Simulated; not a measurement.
# BSiH3 (triplet): correlated methods under varied settings at distance B1–H4 along a hydrogen transfer = 1.110 Å

What do other methods, bases and active spaces give for BSiH3 (triplet) at this geometry, and how long do they take?

Computed with an electronic-structure code, Gaussian basis. Level: the settings change from run to run.

### Step 1. What is computed

The geometry derives from fragments relaxed apart (PBE0/def2-TZVP) and kept rigid, so it is no stationary point. A hydrogen atom is moved between rigid fragments.

5 atoms, charge 0, spin multiplicity 3.

Atoms are counted from 1 here; the program's logs count them from 0.

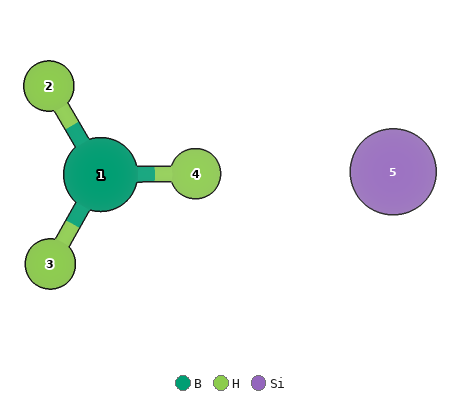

The structure; boron teal, hydrogen green, silicon purple; atoms are numbered from 1 in the order of the file.

### Step 2. MP2 on ROHF/cc-pVDZ

Input file in.yaml:

```yaml
crystal:
  periodic: [false, false, false]
  atoms:
    - {symbol: B, position_ang: [-2.291312, 0.000000, 0.000000]}
    - {symbol: H, position_ang: [-2.888045, 1.033571, 0.000000]}
    - {symbol: H, position_ang: [-2.888045, -1.033571, 0.000000]}
    - {symbol: H, position_ang: [-1.181312, 0.000000, 0.000000]}
    - {symbol: Si, position_ang: [1.131688, 0.000000, 0.000000]}
basis:
  gaussian: {orbitals: cc-pVDZ}
magnetization: {spin_polarized: false, initial_magnetization: 2}
correlation: {method: mp2, electrons: outside_noble_gas}
output: {forces: true}
```

On the command line:

```bash
> dft run in.yaml --threads 1 --pin off --events-out ev --progress --plain --max-ram 2393MiB
```

The log of the run, cut to the lines that bear on the results:

```text
Functional definition: HF
  name "HF"
  cite "Fock, Z. Phys. 61, 126 (1930) doi:10.1007/BF01340294"
  parent pbe
[...]
444 factors; integrals over basis functions are off by at most 1.1e-3 eV
[...]
mean field -8577.87674304 eV, -315.2311560130 hartree, gradient 1.8e-6 eV, S^2 2.000000; 13 other end points of the search recorded, 0 dependent functions left out
[...]
6 core orbitals not correlated: weight in the atoms' cores, before any rotation towards them, 1.000 or more for the frozen orbitals, at most 0.000 for the correlated occupied ones
reference -8577.87674304 eV, -315.2311560130 hartree; 6, 4 occupied and 35, 37 virtual orbitals, 444 factors
second order -3.85133829 eV of doubles, -0.06142063 eV of singles
[...]
Total energy: -8581.78950196 eV, -315.3749472511 hartree
Atom 0 at    -2.291312     0.000000     0.000000 Å, force    -2.943502     0.000000     0.000000 eV/Å
Atom 1 at    -2.888045     1.033571     0.000000 Å, force    -0.059431     0.219032    -0.000000 eV/Å
Atom 2 at    -2.888045    -1.033571     0.000000 Å, force    -0.059431    -0.219032    -0.000000 eV/Å
Atom 3 at    -1.181312     0.000000     0.000000 Å, force     3.058457    -0.000000    -0.000000 eV/Å
Atom 4 at     1.131688     0.000000     0.000000 Å, force     0.003907    -0.000000     0.000000 eV/Å
Dipole moment:    -0.141134     0.000000    -0.000000 e Å
```

It took 1.8 s on 1 thread of Arm Neoverse V1, shared host.

### Step 3. CCSD on UHF/cc-pVDZ

Edit in.yaml of step 2 so:

```diff
@@ -10,4 +10,3 @@
   gaussian: {orbitals: cc-pVDZ}
-magnetization: {spin_polarized: false, initial_magnetization: 2}
-correlation: {method: mp2, electrons: outside_noble_gas}
-output: {forces: true}
+magnetization: {spin_polarized: true, initial_magnetization: 2}
+correlation: {method: ccsd, electrons: valence}
```

The command is unchanged.

The log of the run, cut to the lines that bear on the results:

```text
Functional definition: HF
  name "HF"
  cite "Fock, Z. Phys. 61, 126 (1930) doi:10.1007/BF01340294"
  parent pbe
[...]
444 factors; integrals over basis functions are off by at most 1.1e-3 eV
[...]
mean field -8577.98229042 eV, -315.2350348078 hartree, gradient 2.7e-6 eV, S^2 2.016444; 13 other end points of the search recorded, 0 dependent functions left out
determinant -8577.98229042 eV, -315.2350348078 hartree, with singles and doubles -8582.94401838 eV, -315.4173749470 hartree
determinant -8577.49085658 eV, -315.2169749471 hartree, with singles and doubles -8582.49867910 eV, -315.4010090303 hartree
determinant -8577.46107891 eV, -315.2158806378 hartree, with singles and doubles -8582.46853719 eV, -315.3999013356 hartree
determinant -8577.98229042 eV, -315.2350348078 hartree, with singles and doubles -8582.94377326 eV, -315.4173659389 hartree
determinant -8577.49085658 eV, -315.2169749471 hartree, with singles and doubles -8582.49838705 eV, -315.4009982976 hartree
determinant -8577.46107891 eV, -315.2158806378 hartree, with singles and doubles -8582.46837000 eV, -315.3998951915 hartree
6 core orbitals not correlated: weight in the atoms' cores, before any rotation towards them, 1.000 or more for the frozen orbitals, at most 0.000 for the correlated occupied ones
reference -8577.98229042 eV, -315.2350348078 hartree; 6, 4 occupied and 35, 37 virtual orbitals, 444 factors
second order -3.80990312 eV of doubles, -0.00000000 eV of singles
cycle   1  -4.96147708 eV  change    5.8e-6 eV  update   4.4e-6
Total energy: -8582.94376750 eV, -315.4173657273 hartree
```

Run time: 3.9 s. Hardware: 1 thread of Arm Neoverse V1, shared host.

From the report: ⟨S²⟩ of the determinant 2.016 (pure triplet: 2.00); correlation -4.9615 eV; T1 0.012; largest double amplitude 0.08.

### Step 4. CISD/cc-pVDZ

Edit in.yaml of step 3 so:

```diff
@@ -10,3 +10,4 @@
   gaussian: {orbitals: cc-pVDZ}
-magnetization: {spin_polarized: true, initial_magnetization: 2}
-correlation: {method: ccsd, electrons: valence}
+magnetization: {spin_polarized: false, initial_magnetization: 2}
+correlation: {active_space: {ras: {orbitals: [10, 2, 35], electrons: 22, max_holes: 2, max_particles: 2}, fixed_orbitals: true}}
+output: {forces: true}
```

Same command.

The log of the run, cut to the lines that bear on the results:

```text
Functional definition: HF
  name "HF"
  cite "Fock, Z. Phys. 61, 126 (1930) doi:10.1007/BF01340294"
  parent pbe
[...]
444 factors; integrals over basis functions are off by at most 1.1e-3 eV
[...]
mean field -8577.87674304 eV, -315.2311560130 hartree, gradient 1.8e-6 eV, S^2 2.000000; 13 other end points of the search recorded, 0 dependent functions left out
reference -8577.87674304 eV, -315.2311560130 hartree; 12, 10 occupied and 35, 37 virtual orbitals, 444 factors
state -8582.75413746 eV, -315.4103969518 hartree
[...]
Total energy: -8582.75413746 eV, -315.4103969518 hartree
Atom 0 at    -2.291312     0.000000     0.000000 Å, force    -2.904496     0.000000     0.000000 eV/Å
Atom 1 at    -2.888045     1.033571     0.000000 Å, force    -0.064228     0.219518    -0.000000 eV/Å
Atom 2 at    -2.888045    -1.033571     0.000000 Å, force    -0.064228    -0.219518    -0.000000 eV/Å
Atom 3 at    -1.181312     0.000000     0.000000 Å, force     2.988656    -0.000000    -0.000000 eV/Å
Atom 4 at     1.131688     0.000000     0.000000 Å, force     0.044295    -0.000000     0.000000 eV/Å
Dipole moment:    -0.135454     0.000000    -0.000000 e Å
```

Wall time 99 s (1 thread of Arm Neoverse V1, shared host); peak memory 0.31 GiB.

From the report: 265,474 determinants.

### Step 5. The runs in one table

Where basis and cores are those of an earlier UCCSDT(Q)/cc-pVDZ run (-8583.0499 eV), and the state is the same kind, the miss against it is given.

| level | correlated | functions | energy (eV) | from UCCSDT(Q) (meV) | time |
| --- | --- | --- | --- | --- | --- |
| MP2 on ROHF/cc-pVDZ | outside noble gas | 47 | -8581.7895 | 1260.4 | 1.8 s |
| CCSD on UHF/cc-pVDZ | valence | 47 | -8582.9438 | 106.1 | 3.9 s |
| CISD/cc-pVDZ | all | 47 | -8582.7541 |  | 99 s |

### Step 6. Results

| quantity | value |
| --- | --- |
| runs | 3 |
| quickest | MP2 on ROHF/cc-pVDZ, 1.8 s |
| slowest | CISD/cc-pVDZ, 99 s |

In words: Total energies in different bases, with other cores or another treatment of relativity can't be set against each other. CISD/cc-pVDZ took 54 times as long as MP2 on ROHF/cc-pVDZ; the jobs differ in more than the method. Among the correlated runs with a miss given, it spans +106 to +1260 meV.
